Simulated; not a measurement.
# SbH₂+ (triplet): one geometry, many settings at distance Sb1–H2 = 1.691 Å

Aim: run SbH₂+ (triplet) at one geometry under a spread of methods and options, and see what each costs and gives.

Method: the settings change from run to run; program: unnamed code, Gaussian basis.

13 further runs of the same task are left out: 11 that didn't finish, 2 set aside as unsound or not needed.

## (1) The system

The geometry derives from a PBE0/def2-TZVP stationary point (not a proven minimum). One bond is set to the value named and the two fragments are kept rigid. No spin-orbit coupling is included. Elements past krypton take def2 core potentials.

3 atoms, charge 1, spin multiplicity 3.

Atoms are counted from 1 here; the program's logs count them from 0.

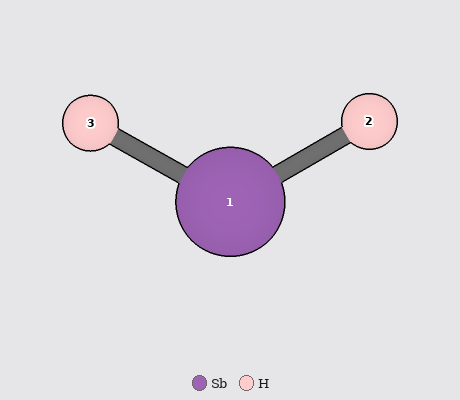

The structure; antimony purple, hydrogen pink; atoms are numbered from 1 in the order of the file.

## (2) NEVPT2(2,4)/def2-SVP

in.yaml reads:

```yaml
crystal:
  periodic: [false, false, false]
  atoms:
    - {symbol: Sb, position_ang: [0.000000, -0.013638, 0.000000]}
    - {symbol: H, position_ang: [0.000000, 0.823741, -1.468803]}
    - {symbol: H, position_ang: [0.000000, 0.823741, 1.468803]}
basis:
  gaussian: {orbitals: def2-SVP}
total_charge: 1
magnetization: {spin_polarized: false, initial_magnetization: 2}
correlation: {method: sc_nevpt2, electrons: all, active_space: {window: {electrons: 2, orbitals: 4}}}
output: {forces: true}
```

Launch:

```sh
> dft run in.yaml --threads 1 --pin off --events-out ev --progress --plain --max-ram 2393MiB
```

Log:

```text
Functional definition: HF
  name "HF"
  cite "Fock, Z. Phys. 61, 126 (1930) doi:10.1007/BF01340294"
  parent pbe
  exchange = exact_x
  correlation = 0
436 factors; integrals over basis functions are off by at most 5.6e-4 eV
mean field evaluation 1: about -6532.1405 eV, gradient 6.7e0 eV
mean field evaluation 2: about -6532.1636 eV, gradient 6.7e0 eV
mean field evaluation 4: about -6532.5546 eV, gradient 4.7e-1 eV
mean field evaluation 8: about -6532.5587 eV, gradient 3.9e-2 eV
mean field evaluation 16: about -6532.5587 eV, gradient 1.3e-6 eV
mean field -6532.55870762 eV, -240.0671045779 hartree, gradient 1.3e-6 eV, S^2 2.000000; 0 other end points of the search recorded, 0 dependent functions left out
reference -6532.55870762 eV, -240.0671045779 hartree; 13, 11 occupied and 23, 25 virtual orbitals, 436 factors
state -6532.63841848 eV, -240.0700338979 hartree
state -6532.63841848 eV, -240.0700338979 hartree; corrected -6535.37783729 eV, -240.1707056822 hartree
the calculation of the forces begins
Total energy: -6535.37783729 eV, -240.1707056822 hartree
Atom 0 at     0.000000    -0.013638     0.000000 Å, force     0.000000     0.274832     0.000000 eV/Å
Atom 1 at     0.000000     0.823741    -1.468803 Å, force    -0.000000    -0.137416     0.296500 eV/Å
Atom 2 at     0.000000     0.823741     1.468803 Å, force    -0.000000    -0.137416    -0.296500 eV/Å
Dipole moment:    -0.000000     0.094058    -0.000000 e Å
```

It took 3.9 s on 1 thread of Intel Xeon at 2.50GHz, shared host.

From the report: 8 determinants; active occupations 1.00, 1.00, 0.00, 0.00.

## (3) CCSD(T)/def2-SVP

Edit in.yaml of step 2 so:

```diff
@@ -9,4 +9,5 @@
 total_charge: 1
-magnetization: {spin_polarized: false, initial_magnetization: 2}
-correlation: {method: sc_nevpt2, electrons: all, active_space: {window: {electrons: 2, orbitals: 4}}}
+magnetization: {spin_polarized: true, initial_magnetization: 2}
+hamiltonian: {xc: {name: PBE0}}
+correlation: {method: ccsd_t, electrons: outside_noble_gas}
 output: {forces: true}
```

Launched as before.

Log:

```text
Functional definition: PBE0
  name "PBE0"
  cite "Adamo & Barone, J. Chem. Phys. 110, 6158 (1999) doi:10.1063/1.478522"
  cite "Perdew, Burke & Ernzerhof, Phys. Rev. Lett. 77, 3865 (1996) doi:10.1103/PhysRevLett.77.3865"
  parent pbe
  parameter a = 0.25
  parameter kappa = 0.804
  parameter beta = 0.06672455060314922
  exchange = (1 - a)*pbe_x(kappa = kappa, mu = beta*pi^2/3) + a*exact_x
  correlation = pbe_c(beta = beta)
436 factors; integrals over basis functions are off by at most 5.6e-4 eV
mean field evaluation 1: about -6559.0728 eV, gradient 5.7e0 eV
mean field evaluation 2: about -6559.0965 eV, gradient 5.6e0 eV
mean field evaluation 4: about -6559.3217 eV, gradient 2.5e-1 eV
mean field evaluation 8: about -6559.3227 eV, gradient 4.2e-2 eV
mean field evaluation 16: about -6559.3227 eV, gradient 5.1e-6 eV
mean field -6559.32274299 eV, -241.0506647361 hartree, gradient 5.1e-6 eV, S^2 2.001810; 0 other end points of the search recorded, 0 dependent functions left out
9 core orbitals not correlated: weight in the atoms' cores, before any rotation towards them, 0.999 or more for the frozen orbitals, at most 0.000 for the correlated occupied ones
reference -6532.36676751 eV, -240.0600509087 hartree; 4, 2 occupied and 23, 25 virtual orbitals, 436 factors
second order -1.90454535 eV of doubles, -0.13820328 eV of singles
cycle   1  -2.39669703 eV  change   -3.6e-1 eV  update   4.8e-2
cycle   2  -2.53767551 eV  change   -1.4e-1 eV  update   1.8e-2
cycle   3  -2.54514231 eV  change   -7.5e-3 eV  update   5.1e-3
cycle   4  -2.54651820 eV  change   -1.4e-3 eV  update   1.9e-3
cycle   5  -2.54627296 eV  change    2.5e-4 eV  update   7.6e-4
cycle   6  -2.54625969 eV  change    1.3e-5 eV  update   2.1e-4
cycle   7  -2.54631815 eV  change   -5.8e-5 eV  update   7.3e-5
cycle   8  -2.54631930 eV  change   -1.2e-6 eV  update   2.5e-5
cycle   9  -2.54631343 eV  change    5.9e-6 eV  update   7.3e-6
cycle  10  -2.54631560 eV  change   -2.2e-6 eV  update   1.9e-6
perturbative correction -0.05429122 eV, -0.0019951655 hartree
the calculation of the forces begins
Total energy: -6534.96737432 eV, -240.1556214464 hartree
Atom 0 at     0.000000    -0.013638     0.000000 Å, force     0.000000    -0.066025     0.000000 eV/Å
Atom 1 at     0.000000     0.823741    -1.468803 Å, force     0.000000     0.033013    -0.021950 eV/Å
Atom 2 at     0.000000     0.823741     1.468803 Å, force     0.000000     0.033013     0.021950 eV/Å
Dipole moment:    -0.000000     0.088489     0.000000 e Å
```

Wall time 7 s (1 thread of Intel Xeon at 2.50GHz, shared host).

From the report: ⟨S²⟩ of the determinant 2.002 (pure triplet: 2.00); correlation -2.6006 eV; T1 0.024; largest double amplitude 0.06. The orbitals are Kohn-Sham ones, so correlation energy and T1 don't compare with those on Hartree-Fock orbitals.

## (4) CASSCF(6,8)/def2-SVP

in.yaml reads:

```yaml
crystal:
  periodic: [false, false, false]
  atoms:
    - {symbol: Sb, position_ang: [0.000000, -0.013638, 0.000000]}
    - {symbol: H, position_ang: [0.000000, 0.823741, -1.468803]}
    - {symbol: H, position_ang: [0.000000, 0.823741, 1.468803]}
basis:
  gaussian: {orbitals: def2-SVP}
total_charge: 1
magnetization: {spin_polarized: false, initial_magnetization: 2}
correlation: {active_space: {window: {electrons: 6, orbitals: 8}}}
```

Launched as before.

Log:

```text
Functional definition: HF
  name "HF"
  cite "Fock, Z. Phys. 61, 126 (1930) doi:10.1007/BF01340294"
  parent pbe
  exchange = exact_x
  correlation = 0
436 factors; integrals over basis functions are off by at most 5.6e-4 eV
mean field evaluation 1: about -6532.1405 eV, gradient 6.7e0 eV
mean field evaluation 2: about -6532.1636 eV, gradient 6.7e0 eV
mean field evaluation 4: about -6532.5546 eV, gradient 4.7e-1 eV
mean field evaluation 8: about -6532.5587 eV, gradient 3.9e-2 eV
mean field -6532.55870762 eV, -240.0671045779 hartree, gradient 1.3e-6 eV, S^2 2.000000; 0 other end points of the search recorded, 0 dependent functions left out
reference -6532.55870762 eV, -240.0671045779 hartree; 13, 11 occupied and 23, 25 virtual orbitals, 436 factors
state -6533.93729021 eV, -240.1177665536 hartree
Total energy: -6533.93729021 eV, -240.1177665536 hartree
```

Wall time 14 s (1 thread of Intel Xeon at 2.50GHz, shared host).

From the report: 3,136 determinants; active occupations 1.97, 1.94, 1.00, 1.00, 0.04, 0.03, 0.01, 0.01.

## (5) CCSDT(Q)/B on UHF/def2-SVP

Edit in.yaml of step 4 so:

```diff
@@ -9,3 +9,3 @@
 total_charge: 1
-magnetization: {spin_polarized: false, initial_magnetization: 2}
-correlation: {active_space: {window: {electrons: 6, orbitals: 8}}}
+magnetization: {spin_polarized: true, initial_magnetization: 2}
+correlation: {method: ccsdt_q_b, electrons: outside_noble_gas, diis_vectors: 1}
```

Same command.

Log:

```text
Functional definition: HF
  name "HF"
  cite "Fock, Z. Phys. 61, 126 (1930) doi:10.1007/BF01340294"
  parent pbe
  exchange = exact_x
  correlation = 0
760 factors; integrals over basis functions are off by at most 1.7e-7 eV
mean field evaluation 1: about -6532.1810 eV, gradient 5.9e0 eV
mean field evaluation 2: about -6532.2064 eV, gradient 5.9e0 eV
mean field evaluation 4: about -6532.6215 eV, gradient 5.6e-1 eV
mean field evaluation 8: about -6532.6290 eV, gradient 4.6e-3 eV
mean field evaluation 16: about -6532.6212 eV, gradient 6.1e-1 eV
mean field -6532.62902322 eV, -240.0696886284 hartree, gradient 3.1e-6 eV, S^2 2.005432; 0 other end points of the search recorded, 0 dependent functions left out
9 core orbitals not correlated: weight in the atoms' cores, before any rotation towards them, 0.999 or more for the frozen orbitals, at most 0.000 for the correlated occupied ones
reference -6532.62902322 eV, -240.0696886284 hartree; 4, 2 occupied and 23, 25 virtual orbitals, 760 factors
second order -1.78807141 eV of doubles, -0.00000000 eV of singles
cycle   1  -2.16994030 eV  change   -3.8e-1 eV  update   5.6e-2
cycle   2  -2.39728873 eV  change   -2.3e-1 eV  update   2.6e-2
cycle   3  -2.41624852 eV  change   -1.9e-2 eV  update   8.0e-3
cycle   4  -2.42218425 eV  change   -5.9e-3 eV  update   3.6e-3
cycle   5  -2.42087093 eV  change    1.3e-3 eV  update   1.5e-3
cycle   6  -2.42023785 eV  change    6.3e-4 eV  update   6.2e-4
cycle   7  -2.41962304 eV  change    6.1e-4 eV  update   2.9e-4
cycle   8  -2.41952211 eV  change    1.0e-4 eV  update   1.2e-4
cycle   9  -2.41944164 eV  change    8.0e-5 eV  update   5.6e-5
cycle  10  -2.41942896 eV  change    1.3e-5 eV  update   2.8e-5
cycle  11  -2.41941290 eV  change    1.6e-5 eV  update   1.5e-5
cycle  12  -2.41941306 eV  change   -1.5e-7 eV  update   7.6e-6
cycle  13  -2.41941158 eV  change    1.5e-6 eV  update   3.9e-6
cycle  14  -2.41941301 eV  change   -1.4e-6 eV  update   2.0e-6
cycle  15  -2.41941322 eV  change   -2.1e-7 eV  update   1.1e-6
cycle  16  -2.41941390 eV  change   -6.8e-7 eV  update   6.2e-7
cycle  17  -2.41941403 eV  change   -1.3e-7 eV  update   3.3e-7
perturbative correction -0.00093389 eV, -0.0000343197 hartree
Total energy: -6535.04937114 eV, -240.1586347739 hartree
```

Run time: 10 s. Hardware: 1 thread of Intel Xeon at 2.50GHz, shared host.

From the report: ⟨S²⟩ of the determinant 2.005 (pure triplet: 2.00); correlation -2.4203 eV; T1 0.015; largest double amplitude 0.07.

## (6) NEVPT2(4,8)/def2-SVP

in.yaml reads:

```yaml
crystal:
  periodic: [false, false, false]
  atoms:
    - {symbol: Sb, position_ang: [0.000000, -0.013638, 0.000000]}
    - {symbol: H, position_ang: [0.000000, 0.823741, -1.468803]}
    - {symbol: H, position_ang: [0.000000, 0.823741, 1.468803]}
basis:
  gaussian: {orbitals: def2-SVP, point_charges: [{charge: -0.50, position_ang: [2.634, 0.646, 0.179]}]}
total_charge: 1
magnetization: {spin_polarized: false, initial_magnetization: 2}
correlation: {method: sc_nevpt2, electrons: outside_noble_gas, active_space: {window: {electrons: 4, orbitals: 8}}}
accuracy: high
output: {forces: true}
```

The command is unchanged.

Log:

```text
Functional definition: HF
  name "HF"
  cite "Fock, Z. Phys. 61, 126 (1930) doi:10.1007/BF01340294"
  parent pbe
  exchange = exact_x
  correlation = 0
822 factors; integrals over basis functions are off by at most 2.8e-9 eV
mean field evaluation 1: about -6534.7667 eV, gradient 6.8e0 eV
mean field evaluation 2: about -6534.7937 eV, gradient 6.8e0 eV
mean field evaluation 4: about -6535.2055 eV, gradient 5.1e-1 eV
mean field evaluation 8: about -6535.2104 eV, gradient 3.9e-2 eV
mean field evaluation 16: about -6535.2105 eV, gradient 2.7e-8 eV
mean field -6535.21046829 eV, -240.1645549849 hartree, gradient 2.7e-8 eV, S^2 2.000000; 0 other end points of the search recorded, 0 dependent functions left out
reference -6535.21046829 eV, -240.1645549849 hartree; 13, 11 occupied and 23, 25 virtual orbitals, 822 factors
state -6536.13620727 eV, -240.1985752649 hartree
state -6536.13620727 eV, -240.1985752649 hartree; corrected -6537.20127647 eV, -240.2377158361 hartree
the calculation of the forces begins
Total energy: -6537.20127647 eV, -240.2377158361 hartree
Atom 0 at     0.000000    -0.013638     0.000000 Å, force     0.859715     0.337865    -0.302866 eV/Å
Atom 1 at     0.000000     0.823741    -1.468803 Å, force     0.091803    -0.170465     0.313340 eV/Å
Atom 2 at     0.000000     0.823741     1.468803 Å, force     0.114744     0.033962     0.049194 eV/Å
Dipole moment:     0.196453     0.107933     0.047514 e Å
```

It took 15 s on 1 thread of Intel Xeon at 2.50GHz, shared host.

From the report: 784 determinants; active occupations 1.96, 1.00, 1.00, 0.03, 0.01, 0.00, 0.00, 0.00.

(Continued in part 2 of 2.)
